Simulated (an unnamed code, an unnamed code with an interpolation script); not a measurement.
**Settings in Wannier-interpolated G0W0: SnS (Pnma)**

Aim: vary the Wannier model and the GW settings for SnS (Pnma) and see what the interpolated bands lose.

Main program and level: unnamed code; maximally localised Wannier functions, PBE, plane waves, PAW; PAW set soft_1.

### Step 1. The structure

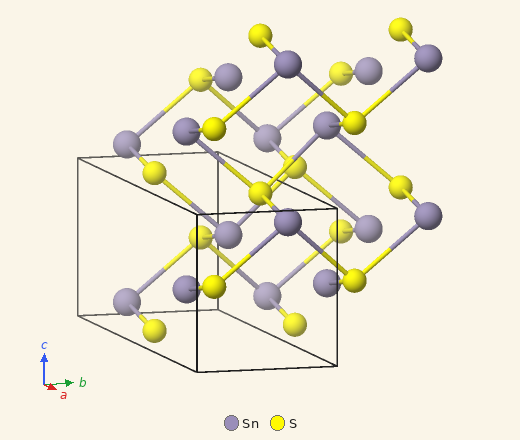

The cell as given, slightly off an axis (tin purple, sulfur yellow). 1×2×2 cells are drawn.

The cell and positions come from the Crystallography Open Database and are kept as given unless a step says otherwise.

### Step 2. Wannier model on 4×8×8

Localised functions give a small Hamiltonian that interpolates between mesh points at no cost.

File input.yaml:

```yaml
crystal:
  lattice:
    - [11.2, 0.0, 0.0]
    - [0.0, 3.987, 0.0]
    - [0.0, 0.0, 4.334]
  atoms:
    - { symbol: Sn, position: [0.1194, 0.25, 0.1198] }
    - { symbol: Sn, position: [0.3806, 0.75, 0.6198] }
    - { symbol: Sn, position: [0.6194, 0.25, 0.3802] }
    - { symbol: Sn, position: [0.8806, 0.75, 0.8802] }
    - { symbol: S, position: [0.8508, 0.25, 0.4793] }
    - { symbol: S, position: [0.6492, 0.75, 0.9793] }
    - { symbol: S, position: [0.3508, 0.25, 0.0207] }
    - { symbol: S, position: [0.1492, 0.75, 0.5207] }
kpoints:
  mp_grid: { grid: [2, 4, 4] }
hamiltonian:
  xc: pbe
  pseudopotentials: { kind: paw, paw: { folder: soft_1 } }
scf:
  occupations: { method: fixed }
  n_extra_bands: 102
output:
  wannier:
    kmesh: [4, 8, 8]
    projections:
      - { species: S, l: p, shell: 3 }
      - { species: Sn, l: s, shell: 5 }
      - { species: Sn, l: p, shell: 5 }
    minimise: true
    write_hr: true
    seedname: w
    conv_tol: 1.0e-06
    max_iter: 20000
    stability_check: false
    disentanglement:
      window: [0.01, 15.88]
      frozen_window: [0.01, 11.84]
      conv_tol: 1.0e-08
```

Launch:

```sh
> dft run input.yaml --threads 3 --pin off --max-ram 92160MiB --backend cuda --events-out ev --progress --plain --runs-dir out --devices 1 --max-vram 13GiB
```

Numbers of over 12 decimals in the logs are rounded to 6 here.

Log:

```text
scf.n_extra_bands = 102 over 40 filled bands (N_el = 80.0): the run solves 142 bands
GPUs: using 1 of 1 available (devices: 1).
Engine: dft, x86_64-unknown-linux-gnu
Pseudopotentials: kind: paw
Pseudopotential: Sn, paw, valence charge 14, recommended cutoff 420 eV (normal), soft_1/Sn.paw
Pseudopotential: S, paw, valence charge 6, recommended cutoff 420 eV (normal), soft_1/S.paw
Functional definition: PBE
  parameter kappa = 0.804
  parameter beta = 0.066725
  exchange = pbe_x(kappa = kappa, mu = beta*pi^2/3)
  correlation = pbe_c(beta = beta)
device memory: the entry about to start is reckoned to put 4.8 GiB on a device that reports 50.5 GiB free (of which the cap on the GPU budget leaves the run 13.0 GiB)
GPU FFT provider: cuFFT
GPU libraries: cuBLAS 13.8.2, cuFFT 12.4.0, cuSOLVER 12.3.4
Crystal: 8 atoms, lattice volume = 193.532 Å³
Basis set: ecut = 420 eV, 3783 PW (Γ)
Bands: 142, of which v1, the nominal top of the filled ones, is band 40 counted from 1 (39 counted from 0)
Symmetry: 8 space group operations
Space group: Pnma (ITA 62), of the structure as read, at distance tolerance 5.8e-5 Å
k-points: 18 of 32
Non-local potential: Sn, projectors of the file, l = 0: 2, l = 1: 2, l = 2: 2, l = 3: 1
Non-local potential: S, projectors of the file, l = 0: 2, l = 1: 2, l = 2: 1
PAW form: soft (Blöchl's): semilocal exchange-correlation on the pseudo side does not see the compensation charge
PAW one-centre angular grid: Sn, 590 points (default); XC on 64 Gauss nodes
PAW one-centre angular grid: S, 110 points (default); XC on 64 Gauss nodes
Initial density: superposition of atomic densities (chi_scale 0.1, normalization cell, long waves kept (reshape's long-wave potential 0.02 eV rms))
Initial wavefunctions: pseudopotential atomic-orbital guess
GPU buffer pool allocated for 60750 grid points (all kernels)
GPU transforms: local potential and band sums: pruned to the plane-wave sphere, on 75×27×30
Functional: x = pbe(κ = 0.804, μ = 0.219515), c = pbe(β = 0.066725)
SCF iter   1: F=—  HF=-27709.271072 eV  |F-HF|=—  |Δ(HF+E_count)|=         —  Δρ=2.39e-2  dr2=1.30e0  ethr=3.10e-3  ⟨swp⟩=4.2  Hψ=8840  notcnv=0  defer=1786
preconditioner: auto → Resta (q_TF=auto, 2.355 Å⁻¹)  ε∞=1.6  [insulator: Δε(μ)=1.120 eV  Ē_g=31.299 eV  n_scr=48 (ndim 8)  ℏωp=23.9 eV  f_vac=0.000  ε∞_Penn≈1.6]
SCF iter   2: F=—  HF=-27709.000579 eV  |F-HF|=—  |Δ(HF+E_count)|=   2.70e-1  Δρ=1.10e-2  dr2=1.77e-1  ethr=1.63e-3  ⟨swp⟩=1.9  Hψ=2992  notcnv=0  defer=1793
SCF iter   3: F=—  HF=-27709.003724 eV  |F-HF|=—  |Δ(HF+E_count)|=   3.15e-3  Δρ=3.73e-3  dr2=2.41e-2  ethr=2.22e-4  ⟨swp⟩=2.8  Hψ=1343  notcnv=0  defer=1794
SCF iter   4: F=—  HF=-27709.006712 eV  |F-HF|=—  |Δ(HF+E_count)|=   2.99e-3  Δρ=6.78e-4  dr2=8.76e-4  ethr=3.01e-5  ⟨swp⟩=2.0  Hψ=1140  notcnv=0  defer=1794
[...]
--- Band table (eV; the first three rows and the last of 18) ---
  k-point 0: bands = [... 36 lower, 6.4035, 7.1204, 7.5159, 7.7785, 9.2566, 11.2453, 11.2921, 11.3615, ... 98 higher]
  k-point 1: bands = [... 36 lower, 6.9638, 7.1600, 7.7447, 8.0356, 9.7190, 9.8171, 10.8035, 10.9232, ... 98 higher]
  k-point 2: bands = [... 36 lower, 7.3404, 7.3404, 8.2279, 8.2279, 9.8235, 9.8235, 10.3044, 10.3044, ... 98 higher]
  k-point 17: bands = [... 36 lower, 6.6548, 6.6548, 6.6548, 6.6548, 10.9607, 10.9607, 10.9607, 10.9607, ... 98 higher]
Wannier search: line search 1 of at most 20000: gauge-dependent spread (as the search counts it) 18.3764506 Å², largest recent change 8.6e-1 Å² against conv_tol 1.0e-6 Å², 0 stops escaped
Wannier search: line search 100 of at most 20000: gauge-dependent spread (as the search counts it) 10.6298625 Å², largest recent change 3.4e-3 Å² against conv_tol 1.0e-6 Å², 0 stops escaped
Wannier search: line search 200 of at most 20000: gauge-dependent spread (as the search counts it) 10.5947825 Å², largest recent change 1.7e-5 Å² against conv_tol 1.0e-6 Å², 0 stops escaped
Wannier search: line search 300 of at most 20000: gauge-dependent spread (as the search counts it) 10.5941169 Å², largest recent change 3.1e-6 Å² against conv_tol 1.0e-6 Å², 0 stops escaped
Wannier search: line search 400 of at most 20000: gauge-dependent spread (as the search counts it) 10.5938930 Å², largest recent change 2.0e-6 Å² against conv_tol 1.0e-6 Å², 0 stops escaped
Wannier search: line search 500 of at most 20000: gauge-dependent spread (as the search counts it) 10.5937161 Å², largest recent change 1.7e-6 Å² against conv_tol 1.0e-6 Å², 0 stops escaped
Wannier search: line search 600 of at most 20000: gauge-dependent spread (as the search counts it) 10.5935611 Å², largest recent change 1.5e-6 Å² against conv_tol 1.0e-6 Å², 0 stops escaped
Wannier search: line search 700 of at most 20000: gauge-dependent spread (as the search counts it) 10.5934229 Å², largest recent change 1.4e-6 Å² against conv_tol 1.0e-6 Å², 0 stops escaped
Wannier search: line search 800 of at most 20000: gauge-dependent spread (as the search counts it) 10.5922925 Å², largest recent change 6.9e-5 Å² against conv_tol 1.0e-6 Å², 0 stops escaped
Wannier search: line search 900 of at most 20000: gauge-dependent spread (as the search counts it) 9.9663967 Å², largest recent change 2.8e-2 Å² against conv_tol 1.0e-6 Å², 0 stops escaped
Wannier search: line search 1000 of at most 20000: gauge-dependent spread (as the search counts it) 8.3321378 Å², largest recent change 1.8e-3 Å² against conv_tol 1.0e-6 Å², 0 stops escaped
Wannier search: line search 1100 of at most 20000: gauge-dependent spread (as the search counts it) 8.2964747 Å², largest recent change 3.1e-5 Å² against conv_tol 1.0e-6 Å², 0 stops escaped
Wannier search: line search 1200 of at most 20000: gauge-dependent spread (as the search counts it) 8.2957610 Å², largest recent change 1.3e-6 Å² against conv_tol 1.0e-6 Å², 0 stops escaped
WARN: <dir> 2742 periodic images of 2624 elements of H(R) lie 4.88e-4 to 1.95e-3 Å beyond their element's nearest image, near the 9.77e-4 Å window within which an element is shared among its images; whether they share it moves the interpolated H(k) by 6.3e-3 eV (Frobenius norm, root mean square over the Brillouin zone); at the model's own mesh points H(k) does not change
[key lines of the parts left out:]
SCF converged after 8 iterations
Free energy (F): -27709.007196 eV
Fermi energy:    8.266139 eV
```

Wall time 38 s (1 × NVIDIA H100 80GB HBM3 (shared by 6 runs) with 3 threads of AMD EPYC 7R13 (Zen 3), shared host); peak memory 1.5 GiB; 60 s of CPU time.

Reading the cycles: dr2 is the Hartree energy of the density residual (eV), the measure of convergence; HF is the Harris–Foulkes estimate of the energy, which meets the free energy F at convergence.

Numbers from this step:

| Quantity | Value |
| --- | --- |
| gauge-invariant spread | 65.27 Å² |
| diagonal spread | 0.3148 Å² |
| off-diagonal spread | 7.981 Å² |
| total spread | 73.56 Å² |
| least projectability | 0.3275 |
| localisation steps | 1219 |
| disentanglement steps | 114 |
| r.m.s. interpolation error | 0.001367 eV |
| r.m.s. error near the gap | 0.001967 eV |

Near the gap the model misses directly solved bands by 2.0 meV r.m.s. and by 23 meV at most in the window tested. This tests the starting bands, not the corrections carried with them.

### Step 3. Wannier model on 2×4×4

input.yaml: that of step 2 with these lines changed.

```diff
@@ -24,3 +24,3 @@
   wannier:
-    kmesh: [4, 8, 8]
+    kmesh: [2, 4, 4]
     projections:
```

Log:

```text
[...]
GPUs: using 1 of 1 available (devices: 1).
[...]
GPU FFT provider: cuFFT
GPU libraries: cuBLAS 13.8.2, cuFFT 12.4.0, cuSOLVER 12.3.4
Crystal: 8 atoms, lattice volume = 193.532 Å³
Basis set: ecut = 420 eV, 3783 PW (Γ)
Bands: 142, of which v1, the nominal top of the filled ones, is band 40 counted from 1 (39 counted from 0)
Symmetry: 8 space group operations
[...]
k-points: 18 of 32
[...]
GPU buffer pool allocated for 60750 grid points (all kernels)
[...]
SCF iter   1: F=—  HF=-27709.271072 eV  |F-HF|=—  |Δ(HF+E_count)|=         —  Δρ=2.39e-2  dr2=1.30e0  ethr=3.10e-3  ⟨swp⟩=4.2  Hψ=8840  notcnv=0  defer=1786
[...]
SCF iter   8: F=-27709.007196 eV  HF=-27709.007196 eV  |F-HF|=6.02e-8  |Δ(HF+E_count)|=   5.71e-8  Δρ=3.91e-6  dr2=7.85e-8  ethr=1.25e-10  ⟨swp⟩=15.9  Hψ=23191  notcnv=0
SCF 1 converged in 8 iterations: F = -27709.007196 eV  dr2 = 7.85e-8
[...]
NSCF: frozen V_eff on 18 k-points
[...]
SCF converged after 8 iterations
Free energy (F): -27709.007196 eV
[...]
Internal energy: -27709.007196 eV  (E = F + TS)
E sigma→0 (E₀):  -27709.007196 eV
Fermi energy:    8.266139 eV
[...]
--- Band table (eV; the first three rows and the last of 18) ---
  k-point 0: bands = [... 36 lower, 6.4035, 7.1204, 7.5159, 7.7785, 9.2566, 11.2453, 11.2921, 11.3615, ... 98 higher]
  k-point 1: bands = [... 36 lower, 6.9638, 7.1600, 7.7447, 8.0356, 9.7190, 9.8171, 10.8035, 10.9232, ... 98 higher]
  k-point 2: bands = [... 36 lower, 7.3404, 7.3404, 8.2279, 8.2279, 9.8235, 9.8235, 10.3044, 10.3044, ... 98 higher]
  k-point 17: bands = [... 36 lower, 6.6548, 6.6548, 6.6548, 6.6548, 10.9607, 10.9607, 10.9607, 10.9607, ... 98 higher]
[...]
```

It took 11 s on 1 × NVIDIA H100 80GB HBM3 (shared by 6 runs) with 3 threads; peak memory 1 GiB.

This step gave:

- gauge-invariant spread: 56.06 Å²
- diagonal spread: 0.2757 Å²
- off-diagonal spread: 8.407 Å²
- total spread: 64.75 Å²
- least projectability: 0.3336
- localisation steps: 356
- disentanglement steps: 39
- r.m.s. interpolation error: 0.01586 eV
- r.m.s. error near the gap: 0.02205 eV

Near the gap the model misses directly solved bands by 22.0 meV r.m.s. and by 188 meV at most in the window tested. This tests the starting bands, not the corrections carried with them.

Frozen up to 3.50 eV; above it the model need not follow the bands. The electronic bands at the labelled points (eV, zero at the valence-band top; v1 is the highest filled band, c1 the lowest empty one):

```
    point     v4     v3     v2     v1    c1    c2    c3    c4
        Γ  -1.93  -1.22  -0.82  -0.56  0.92  2.91  2.96  3.03
        X  -2.15  -2.15  -0.65  -0.65  2.64  2.64  2.69  2.69
        S  -1.11  -1.11  -1.11  -1.11  1.63  1.63  1.63  1.63
        Y  -1.04  -1.04  -0.95  -0.95  1.25  1.25  1.65  1.65
        Γ  -1.93  -1.22  -0.82  -0.56  0.92  2.91  2.96  3.03
        Z  -1.00  -1.00  -0.11  -0.11  1.49  1.49  1.97  1.97
        U  -0.79  -0.79  -0.07  -0.07  1.44  1.44  1.92  1.92
        R  -1.68  -1.68  -1.68  -1.68  2.63  2.63  2.63  2.63
        T  -2.43  -2.43  -1.49  -1.49  2.79  2.79  2.97  2.97
        Z  -1.00  -1.00  -0.11  -0.11  1.49  1.49  1.97  1.97
jump to X  -2.15  -2.15  -0.65  -0.65  2.64  2.64  2.69  2.69
        U  -0.79  -0.79  -0.07  -0.07  1.44  1.44  1.92  1.92
jump to Y  -1.04  -1.04  -0.95  -0.95  1.25  1.25  1.65  1.65
        T  -2.43  -2.43  -1.49  -1.49  2.79  2.79  2.97  2.97
jump to S  -1.11  -1.11  -1.11  -1.11  1.63  1.63  1.63  1.63
        R  -1.68  -1.68  -1.68  -1.68  2.63  2.63  2.63  2.63
```

The same for Kohn-Sham, solved directly:

```
point     v4     v3     v2     v1    c1    c2    c3    c4
    Γ  -1.93  -1.22  -0.82  -0.56  0.92  2.91  2.96  3.03
    X  -2.15  -2.15  -0.65  -0.65  2.64  2.64  2.69  2.69
    S  -1.11  -1.11  -1.11  -1.11  1.63  1.63  1.63  1.63
    Y  -1.04  -1.04  -0.95  -0.95  1.25  1.25  1.65  1.65
    Γ  -1.93  -1.22  -0.82  -0.56  0.92  2.91  2.96  3.03
    Z  -1.00  -1.00  -0.11  -0.11  1.49  1.49  1.97  1.97
    U  -0.79  -0.79  -0.07  -0.07  1.44  1.44  1.92  1.92
    R  -1.68  -1.68  -1.68  -1.68  2.63  2.63  2.63  2.63
    T  -2.43  -2.43  -1.49  -1.49  2.79  2.79  2.97  2.97
    Z  -1.00  -1.00  -0.11  -0.11  1.49  1.49  1.97  1.97
    X  -2.15  -2.15  -0.65  -0.65  2.64  2.64  2.69  2.69
    U  -0.79  -0.79  -0.07  -0.07  1.44  1.44  1.92  1.92
    Y  -1.04  -1.04  -0.95  -0.95  1.25  1.25  1.65  1.65
    T  -2.43  -2.43  -1.49  -1.49  2.79  2.79  2.97  2.97
```

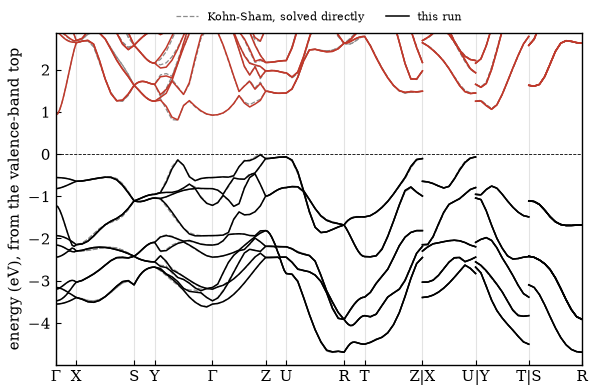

Electronic bands along the path; lines of filled and empty bands in two colours; dashed: Kohn-Sham, solved directly.

### Step 4. A faulty Wannier input

input.yaml: that of step 3 with these lines changed.

```diff
@@ -36,4 +36,4 @@
     disentanglement:
-      window: [0.01, 15.88]
-      frozen_window: [0.01, 11.84]
+      window: [0.01, 9.14]
+      frozen_window: [0.01, 8.94]
       conv_tol: 1.0e-08
```

Log:

```text
scf.n_extra_bands = 102 over 40 filled bands (N_el = 80.0): the run solves 142 bands
GPUs: using 1 of 1 available (devices: 1).
Engine: dft, x86_64-unknown-linux-gnu
Pseudopotentials: kind: paw
Pseudopotential: Sn, paw, valence charge 14, recommended cutoff 420 eV (normal), soft_1/Sn.paw
Pseudopotential: S, paw, valence charge 6, recommended cutoff 420 eV (normal), soft_1/S.paw
Functional definition: PBE
  parameter kappa = 0.804
  parameter beta = 0.066725
  exchange = pbe_x(kappa = kappa, mu = beta*pi^2/3)
  correlation = pbe_c(beta = beta)
device memory: the entry about to start is reckoned to put 4.8 GiB on a device that reports 44.8 GiB free (of which the cap on the GPU budget leaves the run 13.0 GiB)
GPU FFT provider: cuFFT
GPU libraries: cuBLAS 13.8.2, cuFFT 12.4.0, cuSOLVER 12.3.4
Crystal: 8 atoms, lattice volume = 193.532 Å³
Basis set: ecut = 420 eV, 3783 PW (Γ)
Bands: 142, of which v1, the nominal top of the filled ones, is band 40 counted from 1 (39 counted from 0)
Symmetry: 8 space group operations
Space group: Pnma (ITA 62), of the structure as read, at distance tolerance 5.8e-5 Å
k-points: 18 of 32
Non-local potential: Sn, projectors of the file, l = 0: 2, l = 1: 2, l = 2: 2, l = 3: 1
Non-local potential: S, projectors of the file, l = 0: 2, l = 1: 2, l = 2: 1
PAW form: soft (Blöchl's): semilocal exchange-correlation on the pseudo side does not see the compensation charge
PAW one-centre angular grid: Sn, 590 points (default); XC on 64 Gauss nodes
PAW one-centre angular grid: S, 110 points (default); XC on 64 Gauss nodes
[...]
NSCF: frozen V_eff on 18 k-points
[...]
device memory: the entry about to start is reckoned to put 4.3 GiB on a device that reports 43.3 GiB free (of which the cap on the GPU budget leaves the run 13.0 GiB)
NSCF: frozen V_eff on 20 k-points
the Wannier pass solved 20 of the 32 points of its mesh, and has the states at the others by symmetry: states obtained by the crystal's operations at points that were solved too leave a residual of 3.53e-13 eV (read by the count's bands and the next), within 1.67e-5 eV
SCF converged after 8 iterations
Free energy (F): -27709.007196 eV
Harris-Foulkes:  -27709.007196 eV  (|F-HF|=6.02e-8)
Internal energy: -27709.007196 eV  (E = F + TS)
E sigma→0 (E₀):  -27709.007196 eV
Fermi energy:    8.266139 eV
--- Per-component energies (eV) ---
  E_band       = -401.646363
  E_kinetic    = 1087.689035
  E_local      = -4956.194258  (includes V_loc(G=0)·N_el)
  E_nonlocal   = 719.010452
  E_hartree    = 2361.811413
  E_xc         = -858.588688
  E_vxc        = -650.379936  (∫ρ·V_xc dr)
  E_paw        = -19907.265671  (= ΣΔE_a)
  E_vpaw       = -1325.397992  (= ΣTr[D̂ρ^β])
  E_aug_tail   = 0.001173  (compensation charges beyond the density's cutoff)
  E_ewald      = -6155.470652
  E_smearing   = -0.000000  (= −TS)
  E_closure    = -0.000000  (closes the sum)
  Σ components = -27709.007196   (vs F -27709.007196, Δ=0.00e0)
--- Band table (eV; the first three rows and the last of 18) ---
  k-point 0: bands = [... 36 lower, 6.4035, 7.1204, 7.5159, 7.7785, 9.2566, 11.2453, 11.2921, 11.3615, ... 98 higher]
  k-point 1: bands = [... 36 lower, 6.9638, 7.1600, 7.7447, 8.0356, 9.7190, 9.8171, 10.8035, 10.9232, ... 98 higher]
  k-point 2: bands = [... 36 lower, 7.3404, 7.3404, 8.2279, 8.2279, 9.8235, 9.8235, 10.3044, 10.3044, ... 98 higher]
  k-point 17: bands = [... 36 lower, 6.6548, 6.6548, 6.6548, 6.6548, 10.9607, 10.9607, 10.9607, 10.9607, ... 98 higher]
```

Run time: 7.9 s. Hardware: 1 × NVIDIA H100 80GB HBM3 (shared by 6 runs) with 3 threads; peak memory 1 GiB.

The self-consistent loop converged; the step after it was not made. The program's words: output.wannier: at mesh point 0 (counted from 0) output.wannier.disentanglement.window holds 16 states for 28 functions, beside 0 of inner shells that are left out. Raise the window's top, and output.wannier.disentanglement.top_band where it is typed. No Wannier file is written

The fault put into this input: an outer window with too few states.

(Part 1 of 2 ends here.)

[Paths, hosts, dates, memory and timing lines, banners, echoed tables and standing remarks are left out of the program output.]

[Logs are printed without paths, hosts, clocks, repeated set-up lines and the standing remarks that a program may print on its own settings, such as how far it seeks lower states.]

[Runs of the session that timed out or met a known fault of the program may be left out.]

[Hosts, paths, dates, database ids (printed as entryN), source tags and the programs' standing remarks are cut or masked in the printed files.]
